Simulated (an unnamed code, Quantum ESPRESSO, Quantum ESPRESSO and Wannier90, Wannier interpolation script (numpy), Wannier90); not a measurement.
**Berry curvature and Hall response of MnPd**

How large a transverse current does the Berry curvature of MnPd drive, and how does it follow the filling?

Program: Quantum ESPRESSO and Wannier90. Level of theory: PBE, plane waves, spinors with spin–orbit coupling; Wannier interpolation. Results are calculated unless marked as measured.

In doubt: a PseudoDojo file used here is known to give poor structures and forces, which bears on pressures, cells, forces and phonons.

**1. The starting structure**

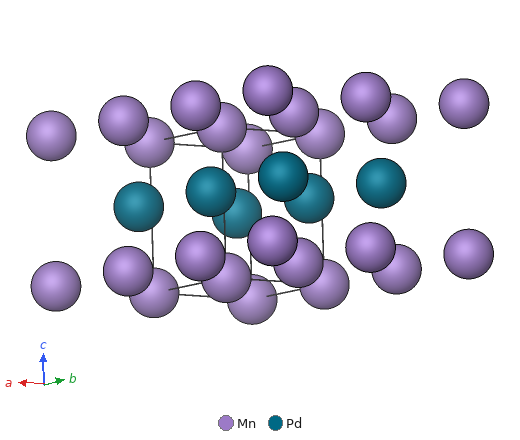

Start, viewed from a free direction; manganese light purple, palladium blue. 2×3×1 cells are drawn. Some periodic images of atoms are drawn too.

The cell is taken from the Crystallography Open Database. 

**2. SCF on spinors**

Without spin–orbit coupling the anomalous Hall conductivity of a collinear magnet vanishes, so the run uses two-component states. It also sets the energy scale for the windows of the Wannier step. With the coupling on, the direction of the moments lowers the symmetry and decides which components may be finite.

Starting order: parallel moments, majority spin along (0.00, 0.00, 1.00).

scf.in

```
&control
  calculation = 'scf', prefix = 'w', outdir = './tmp', pseudo_dir = './pseudo'
/
&system
  ibrav = 0, nat = 2, ntyp = 2
  ecutwfc = 82
  occupations = 'smearing', smearing = 'fd', degauss = 0.003675
  nbnd = 55
  noncolin = .true., lspinorb = .true.
  starting_magnetization(1) = 0.350, angle1(1) = 0.0000, angle2(1) = 0.0000
/
&electrons
  conv_thr = 1e-09, mixing_beta = 0.4, mixing_mode = 'plain', electron_maxstep = 100
/
CELL_PARAMETERS angstrom
 2.87700000 0.00000000 0.00000000
 0.00000000 2.87700000 0.00000000
 0.00000000 0.00000000 3.58500000
ATOMIC_SPECIES
 Mn 1.0 Mn.upf
 Pd 1.0 Pd.upf
ATOMIC_POSITIONS crystal
 Mn 0.00000000 0.00000000 0.00000000
 Pd 0.50000000 0.50000000 0.50000000
K_POINTS automatic
 7 7 6 0 0 0
```

Command:

```sh
$ OMP_NUM_THREADS=1 mpirun -n 2 pw.x -nk 2 -in scf.in > scf.out
```

The program printed:

```text
[excerpt: banner, timings and solver notes left out]
Program PWSCF v.7.5 starts
     bravais-lattice index     =            0
     lattice parameter (alat)  =       5.4367  a.u.
     unit-cell volume          =     200.2468 (a.u.)^3
     number of atoms/cell      =            2
     number of atomic types    =            2
     number of electrons       =        33.00
     number of Kohn-Sham states=           55
     kinetic-energy cutoff     =      82.0000  Ry
     charge density cutoff     =     328.0000  Ry
     scf convergence threshold =      1.0E-09
     mixing beta               =       0.4000
     number of iterations used =            8  plain     mixing
     Exchange-correlation= PBE
                           (   1   4   3   4   0   0   0)
     Noncollinear calculation with spin-orbit
     celldm(1)=   5.436742  celldm(2)=   0.000000  celldm(3)=   0.000000
     celldm(4)=   0.000000  celldm(5)=   0.000000  celldm(6)=   0.000000
     crystal axes: (cart. coord. in units of alat)
               a(1) = (   1.000000   0.000000   0.000000 )
               a(2) = (   0.000000   1.000000   0.000000 )
               a(3) = (   0.000000   0.000000   1.246090 )
     reciprocal axes: (cart. coord. in units 2 pi/alat)
               b(1) = (  1.000000  0.000000  0.000000 )
               b(2) = (  0.000000  1.000000  0.000000 )
               b(3) = (  0.000000  0.000000  0.802510 )
     PseudoPot. # 1 for Mn read from file:
     ./pseudo/Mn.upf
     Pseudo is Norm-conserving + core correction, Zval = 15.0
     Generated using ONCVPSP code by D. R. Hamann
     PseudoPot. # 2 for Pd read from file:
     ./pseudo/Pd.upf
     Pseudo is Norm-conserving + core correction, Zval = 18.0
     Generated using ONCVPSP code by D. R. Hamann
     atomic species   valence    mass     pseudopotential
     Mn               15.00     1.00000     Mn( 1.00)
     Pd               18.00     1.00000     Pd( 1.00)
     16 Sym. Ops., with inversion, found
   Cartesian axes
     site n.     atom                  positions (alat units)
         1        Mn     tau(   1) = (   0.0000000   0.0000000   0.0000000  )
         2        Pd     tau(   2) = (   0.5000000   0.5000000   0.6230448  )
     number of k points=    40  Fermi-Dirac smearing, width (Ry)=  0.0037
                       cart. coord. in units 2pi/alat
        k(    1) = (   0.0000000   0.0000000   0.0000000), wk =   0.0034014
        k(    2) = (   0.0000000   0.0000000   0.1337517), wk =   0.0068027
[... cut ...]
    15.4613  15.6888  16.0441  16.2082  16.2630  16.4466  16.6164  17.5044
    18.3226  18.5041  19.0845  19.8872  20.3028  20.4699  20.8448  21.8836
    25.0989  26.3693  26.3803  27.2842  27.6184  28.0592  29.4233  29.5422
    30.1162  30.3318  31.4121  31.8141  36.9902  37.6924  37.7374
          k = 0.4286 0.4286 0.2675 (  2515 PWs)   bands (ev):
   -67.2287 -66.9016 -63.5744 -59.6044 -35.9986 -35.8887 -33.0176 -32.5335
   -32.1067 -31.6546 -31.5194 -31.4067 -31.3310 -28.6430 -28.1583 -27.8947
    12.4950  12.8250  12.9011  13.0258  13.2432  13.4628  13.5847  14.5763
    14.6581  14.7595  15.7635  15.8860  16.1181  16.3310  16.4820  16.9517
    17.4832  17.8864  19.8302  20.3770  20.9071  22.4381  22.5091  23.7540
    24.8175  25.2141  25.8049  26.5092  26.7611  27.2642  27.7286  27.8662
    28.1686  28.4549  29.9758  30.5845  39.2461  39.7868  40.3984
          k = 0.4286 0.4286-0.4013 (  2526 PWs)   bands (ev):
   -67.2286 -66.9015 -63.5744 -59.6044 -35.9987 -35.8891 -33.0153 -32.5353
   -32.1059 -31.6568 -31.5202 -31.4102 -31.3296 -28.6447 -28.1602 -27.8955
    12.8049  12.9927  13.0842  13.2730  13.3888  13.5703  13.7477  14.1193
    14.1384  15.5644  15.5700  15.8669  16.1017  16.2564  16.3929  16.4670
    16.8057  17.7003  19.7853  20.3904  22.6822  22.8505  23.9885  24.1043
    24.8235  24.8723  25.3311  25.8958  25.9627  26.8259  26.9547  27.1082
    27.4733  28.7015  28.8047  29.2236  42.0357  42.4766  43.0675
     the Fermi energy is    17.5058 ev
!    total energy              =    -488.79728352 Ry
     estimated scf accuracy    <          5.9E-10 Ry
     smearing contrib. (-TS)   =      -0.00054252 Ry
     internal energy E=F+TS    =    -488.79674100 Ry
     The total energy is F=E-TS. E is the sum of the following terms:
     one-electron contribution =    -177.88817447 Ry
     hartree contribution      =     108.31414122 Ry
     xc contribution           =     -79.07918972 Ry
     ewald contribution        =    -340.14351803 Ry
     total magnetization       =     0.00     0.00     4.39 Bohr mag/cell
     absolute magnetization    =     4.49 Bohr mag/cell
     convergence has been achieved in  13 iterations
     XML data file, charge density, pseudopotentials, collected wavefunctions
     Called by init_run:
     Called by electrons:
     Called by c_bands:
     Called by *egterg:
     Called by h_psi:
                                        0.00s GPU  (     976 calls)
     General routines
     Parallel routines
=------------------------------------------------------------------------------=
   JOB DONE.
=------------------------------------------------------------------------------=
=------------------------------------------------------------------------------=
   JOB DONE.
=------------------------------------------------------------------------------=
```

It took 78 s on 2 MPI ranks of Arm Neoverse V2, shared host; 2.6 min of CPU time.

Read from the output:

* Fermi energy: 17.51 eV
* magnetization: 0, 0, 4.39 μB
* absolute magnetization: 4.49 μB

Spin moment in the sphere by atom:

```csv
atom,x (μB),y (μB),z (μB),size
Mn1,0.00,0.00,3.94,3.94
Pd2,0.00,0.00,0.35,0.35
```

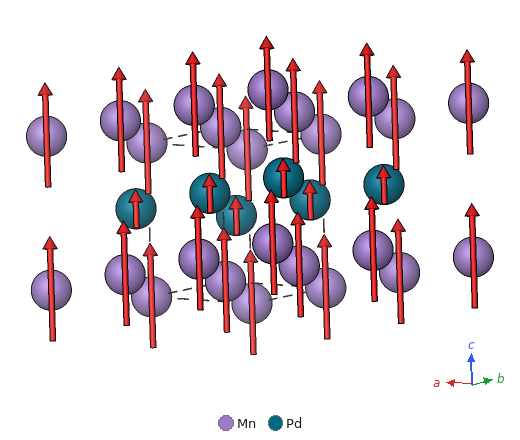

Spin moment in the sphere as arrows, the longest 3.94 μB. Each arrow also spans its atom, so small moments look longer than they are. 2×3×1 cells are drawn. Some periodic images of atoms are drawn too.

The run ends ferromagnetic, in the typed pattern.

**3. States along a path**

A path that lies mostly off the mesh serves as the test of the interpolation.

bands.in

```
&control
  calculation = 'bands', prefix = 'w', outdir = './tmp', pseudo_dir = './pseudo', verbosity = 'low'
/
&system
  ibrav = 0, nat = 2, ntyp = 2
  ecutwfc = 82
  occupations = 'smearing', smearing = 'fd', degauss = 0.003675
  nbnd = 55
  noncolin = .true., lspinorb = .true.
  starting_magnetization(1) = 0.350, angle1(1) = 0.0000, angle2(1) = 0.0000
/
&electrons
  conv_thr = 1e-09, mixing_beta = 0.4, mixing_mode = 'plain', electron_maxstep = 100, diago_full_acc = .true.
/
CELL_PARAMETERS angstrom
 2.87700000 0.00000000 0.00000000
 0.00000000 2.87700000 0.00000000
 0.00000000 0.00000000 3.58500000
ATOMIC_SPECIES
 Mn 1.0 Mn.upf
 Pd 1.0 Pd.upf
ATOMIC_POSITIONS crystal
 Mn 0.00000000 0.00000000 0.00000000
 Pd 0.50000000 0.50000000 0.50000000
K_POINTS crystal_b
6
 0.00000000 0.00000000 0.00000000 10
 0.00000000 0.50000000 0.00000000 10
 0.50000000 0.50000000 0.00000000 10
 0.00000000 0.00000000 0.00000000 10
 0.00000000 0.00000000 0.50000000 10
 0.00000000 0.50000000 0.50000000 10
```

Command:

```sh
$ OMP_NUM_THREADS=1 mpirun -n 2 pw.x -nk 2 -in bands.in > bands.out
```

The program printed:

```text
[excerpt: banner, timings and solver notes left out]
[banner, memory and clock lines left out]
     bravais-lattice index     =            0
     lattice parameter (alat)  =       5.4367  a.u.
     unit-cell volume          =     200.2468 (a.u.)^3
     number of atoms/cell      =            2
     number of atomic types    =            2
     number of electrons       =        33.00
     number of Kohn-Sham states=           55
     kinetic-energy cutoff     =      82.0000  Ry
     charge density cutoff     =     328.0000  Ry
     Exchange-correlation= PBE
[...]
-67.2377 -66.9107 -63.5811 -59.6118 -35.9740 -35.8678 -32.9906 -32.5552
   -32.0792 -31.5920 -31.5004 -31.3942 -31.2612 -28.6075 -28.1606 -27.8487
    11.7203  12.2141  12.4106  13.0179  13.8337  13.8570  14.5775  14.6659
    14.8672  15.0041  15.4678  16.1174  16.3547  16.7658  16.7674  16.9984
    17.3800  17.5479  17.7150  17.9397  18.4709  19.7893  20.0426  20.2099
    22.8733  23.0717  24.4215  24.6688  33.3449  33.5205  33.5567  33.6338
    34.8184  36.1232  37.2042  37.3079  39.2254  39.5615  39.7973
     XML data file, pseudopotentials, collected wavefunctions
                                        0.00s GPU  (     964 calls)
                                        0.00s GPU  (     964 calls)
```

Wall time 51 s (2 MPI ranks); 1.7 min of CPU time.

**4. Non-self-consistent run**

This interface needs every point of a uniform mesh, without symmetry, and many empty states for the outer window.

nscf.in

```
&control
  calculation = 'nscf', prefix = 'w', outdir = './tmp', pseudo_dir = './pseudo', verbosity = 'low'
/
&system
  ibrav = 0, nat = 2, ntyp = 2
  ecutwfc = 82
  occupations = 'smearing', smearing = 'fd', degauss = 0.003675
  nbnd = 90
  noncolin = .true., lspinorb = .true.
  starting_magnetization(1) = 0.350, angle1(1) = 0.0000, angle2(1) = 0.0000
  nosym = .true., noinv = .true.
/
&electrons
  conv_thr = 1e-09, mixing_beta = 0.4, mixing_mode = 'plain', electron_maxstep = 100, diago_full_acc = .true.
/
CELL_PARAMETERS angstrom
 2.87700000 0.00000000 0.00000000
 0.00000000 2.87700000 0.00000000
 0.00000000 0.00000000 3.58500000
ATOMIC_SPECIES
 Mn 1.0 Mn.upf
 Pd 1.0 Pd.upf
ATOMIC_POSITIONS crystal
 Mn 0.00000000 0.00000000 0.00000000
 Pd 0.50000000 0.50000000 0.50000000
K_POINTS crystal
100
 0.0000000000 0.0000000000 0.0000000000 0.01000000
 0.0000000000 0.0000000000 0.2500000000 0.01000000
 0.0000000000 0.0000000000 0.5000000000 0.01000000
 ... (the rest of the uniform mesh)
```

Command:

```sh
$ OMP_NUM_THREADS=1 mpirun -n 2 pw.x -nk 2 -in nscf.in > nscf.out
```

The program printed:

```text
[excerpt: banner, timings and solver notes left out]
[banner, memory and clock lines left out]
     bravais-lattice index     =            0
     lattice parameter (alat)  =       5.4367  a.u.
     unit-cell volume          =     200.2468 (a.u.)^3
     number of atoms/cell      =            2
     number of atomic types    =            2
     number of electrons       =        33.00
     number of Kohn-Sham states=           90
     kinetic-energy cutoff     =      82.0000  Ry
     charge density cutoff     =     328.0000  Ry
[...]
new r_m :   0.3888 (alat units)  2.1136 (a.u.) for type    2
     The potential is recalculated from file :
     ./tmp/w.save/charge-density
     Starting wfcs are   38 randomized atomic wfcs +   52 random wfcs
     Band Structure Calculation
     End of band structure calculation
     Number of k-points >= 100: set verbosity='high' to print the bands.
     the Fermi energy is    17.4470 ev
     (compare with:    17.5058 eV, computed in scf)
     XML data file, pseudopotentials, collected wavefunctions
                                        0.00s GPU  (    1842 calls)
                                        0.00s GPU  (    1842 calls)
```

It took 3.7 min on 2 MPI ranks.

**5. The interface to Wannier90**

Overlaps between neighbouring points give spreads and the position operator; the spin matrices serve the spin current.

pw2wan.in

```
&inputpp
  outdir = './tmp', prefix = 'w', seedname = 'w'
  write_mmn = .true., write_amn = .true., write_spn = .true., spn_formatted = .true.
/
```

Command:

```sh
$ OMP_NUM_THREADS=1 mpirun -n 2 pw2wannier90.x -in pw2wan.in > pw2wannier90.out
```

The program printed:

```text
[excerpt: banner, timings and solver notes left out]
[banner, memory and clock lines left out]
     Reading nscf_save data
     ./tmp/w.save/
     IMPORTANT: XC functional enforced from input :
     Exchange-correlation= PBE
                           (   1   4   3   4   0   0   0)
     Any further DFT definition will be discarded
     Please, verify this is what you really want
     Reading collected, re-writing distributed wavefunctions
      Spin CASE ( non-collinear )
  Wannier mode is: standalone
  -----------------
  *** Reading nnkp
  -----------------
[...]
0.000000    0.000000    0.000000  1  1  1    1.000000
[... cut ...]
  *** Compute  A projections
  Number of local k points =      100
  AMN calculated
  ---------------
  *** Compute  M
  ---------------
  Number of local k points =      100
  MMN calculated
  ------------------
  *** Compute  Spin
  ------------------
  Number of local k points =      100
  SPIN calculated
  *** Orbital terms are not computed
  *** SHC terms are not computed
  ----------------
  *** Write bands
  ----------------
  *** Plot info is not printed
  *** Parity info is not printed
  ------------
  *** Stop pp
  ------------
     Internal routines:
     Internal routines:
```

Elapsed: 52 s, on 2 MPI ranks; 1.7 min of CPU time.

**6. Wannier90**

The subspace is chosen for smoothness across the zone with the frozen states kept; with no localisation steps the functions are the projections of the trial orbitals on that subspace.

w.win

```
num_wann = 36
num_bands = 74
exclude_bands = 1-16
dis_win_max = 61.93
dis_froz_max = 20.51
dis_num_iter = 100
dis_conv_tol = 1e-7
dis_mix_ratio = 0.8
num_iter = 0
conv_tol = 1e-6
conv_window = 4
num_print_cycles = 50
guiding_centres = true
spinors = true
spn_formatted = true
write_u_matrices = true
begin projections
f=0.000000,0.000000,0.000000:s;p;d
f=0.500000,0.500000,0.500000:s;p;d
end projections
begin unit_cell_cart
ang
 2.87700000 0.00000000 0.00000000
 0.00000000 2.87700000 0.00000000
 0.00000000 0.00000000 3.58500000
end unit_cell_cart
begin atoms_frac
Mn 0.00000000 0.00000000 0.00000000
Pd 0.50000000 0.50000000 0.50000000
end atoms_frac
mp_grid = 5 5 4
begin kpoints
 0.0000000000 0.0000000000 0.0000000000
 0.0000000000 0.0000000000 0.2500000000
 0.0000000000 0.0000000000 0.5000000000
 ... (the rest of the uniform mesh)
end kpoints
```

Command:

```sh
$ OMP_NUM_THREADS=1 mpirun -n 2 wannier90.x w > wannier90.out
```

The program printed:

```text
[excerpt: banners, tables of k-points and intermediate centres left out]
                                    SYSTEM
                                    ------
                              Lattice Vectors (Ang)
                    a_1     2.877000   0.000000   0.000000
                    a_2     0.000000   2.877000   0.000000
                    a_3     0.000000   0.000000   3.585000
                   Unit Cell Volume:      29.67351  (Ang^3)
                        Reciprocal-Space Vectors (Ang^-1)
                    b_1     2.183936   0.000000   0.000000
                    b_2     0.000000   2.183936   0.000000
                    b_3     0.000000   0.000000   1.752632
 *----------------------------------------------------------------------------*
 |   Site       Fractional Coordinate          Cartesian Coordinate (Ang)     |
 +----------------------------------------------------------------------------+
 | mn   1   0.00000   0.00000   0.00000   |    0.00000   0.00000   0.00000    |
 | pd   1   0.50000   0.50000   0.50000   |    1.43850   1.43850   1.79250    |
 *----------------------------------------------------------------------------*
                                ------------
                                K-POINT GRID
                                ------------
             Grid size =  5 x  5 x  4      Total points =  100
 *---------------------------------- MAIN ------------------------------------*
 |  Number of Wannier Functions               :                36             |
 |  Number of Objective Wannier Functions     :                36             |
 |  Number of input Bloch states              :                74             |
[... cut ...]
  WF centre and spread    4  (  0.000000,  0.000000, -0.000000 )     1.79852700
  WF centre and spread    5  ( -0.000000, -0.000000,  0.000000 )     1.63205116
  WF centre and spread    6  ( -0.000000, -0.000000,  0.000000 )     1.71894597
  WF centre and spread    7  ( -0.000000,  0.000000,  0.000000 )     1.63205116
  WF centre and spread    8  ( -0.000000, -0.000000, -0.000000 )     1.71894597
  WF centre and spread    9  ( -0.000000,  0.000000, -0.000000 )     0.56162152
  WF centre and spread   10  ( -0.000000, -0.000000, -0.000000 )     0.68371247
  WF centre and spread   11  (  0.000000, -0.000000,  0.000000 )     0.56032471
  WF centre and spread   12  (  0.000000,  0.000000, -0.000000 )     0.62114028
  WF centre and spread   13  ( -0.000000, -0.000000,  0.000000 )     0.56032471
  WF centre and spread   14  ( -0.000000,  0.000000, -0.000000 )     0.62114028
  WF centre and spread   15  ( -0.000000,  0.000000, -0.000000 )     0.56088950
  WF centre and spread   16  ( -0.000000, -0.000000, -0.000000 )     0.64866709
  WF centre and spread   17  ( -0.000000, -0.000000,  0.000000 )     0.56817064
  WF centre and spread   18  ( -0.000000, -0.000000,  0.000000 )     0.63440566
  WF centre and spread   19  (  1.438500,  1.438500,  1.792500 )     1.89001483
  WF centre and spread   20  (  1.438500,  1.438500,  1.792500 )     1.87392908
  WF centre and spread   21  (  1.438500,  1.438500,  1.792500 )     1.98557380
  WF centre and spread   22  (  1.438500,  1.438500,  1.792500 )     1.97864561
  WF centre and spread   23  (  1.438500,  1.438500,  1.792500 )     1.88395356
  WF centre and spread   24  (  1.438500,  1.438500,  1.792500 )     1.87155405
  WF centre and spread   25  (  1.438500,  1.438500,  1.792500 )     1.88395356
  WF centre and spread   26  (  1.438500,  1.438500,  1.792500 )     1.87155405
  WF centre and spread   27  (  1.438500,  1.438500,  1.792500 )     0.72908508
  WF centre and spread   28  (  1.438500,  1.438500,  1.792500 )     0.73069701
  WF centre and spread   29  (  1.438500,  1.438500,  1.792500 )     0.71294954
  WF centre and spread   30  (  1.438500,  1.438500,  1.792500 )     0.70823346
  WF centre and spread   31  (  1.438500,  1.438500,  1.792500 )     0.71294954
  WF centre and spread   32  (  1.438500,  1.438500,  1.792500 )     0.70823346
  WF centre and spread   33  (  1.438500,  1.438500,  1.792500 )     0.70669221
  WF centre and spread   34  (  1.438500,  1.438500,  1.792500 )     0.71164020
  WF centre and spread   35  (  1.438500,  1.438500,  1.792500 )     0.72056192
  WF centre and spread   36  (  1.438500,  1.438500,  1.792500 )     0.71838213
  Sum of centres and spreads ( 25.893000, 25.893000, 32.265000 )    42.03134225
         Spreads (Ang^2)       Omega I      =    23.872883430
        ================       Omega D      =     0.000044388
                               Omega OD     =    18.158414429
    Final Spread (Ang^2)       Omega Total  =    42.031342246
 Writing checkpoint file w.chk... done
 *---------------------------------------------------------------------------*
 |                               PLOTTING                                    |
 *---------------------------------------------------------------------------*
 *===========================================================================*
 *===========================================================================*
 All done: wannier90 exiting
```

Read from the output:

| Property | Result |
| --- | --- |
| gauge-invariant spread | 23.87 Å² |
| diagonal spread | 4.44e-5 Å² |
| off-diagonal spread | 18.16 Å² |
| total spread | 42.03 Å² |

(Continued in part 2 of 3.)

[Logs and program files are shortened in this print: banners, set-up blocks, solver, clock and traceback lines can be left out without a mark of their own.]

[Logs are printed without paths, hosts, clocks, repeated set-up lines and the standing remarks that a program may print on its own settings, such as how far it seeks lower states.]

[Hosts, paths, dates, database ids (printed as entryN), source tags and the programs' standing remarks are cut or masked in the printed files.]

[Where a cell is said to come from a database of computed structures, the database is the Materials Project.]

[Lattice constants of own cells that a recipe calls measured were typed without a cited source.]
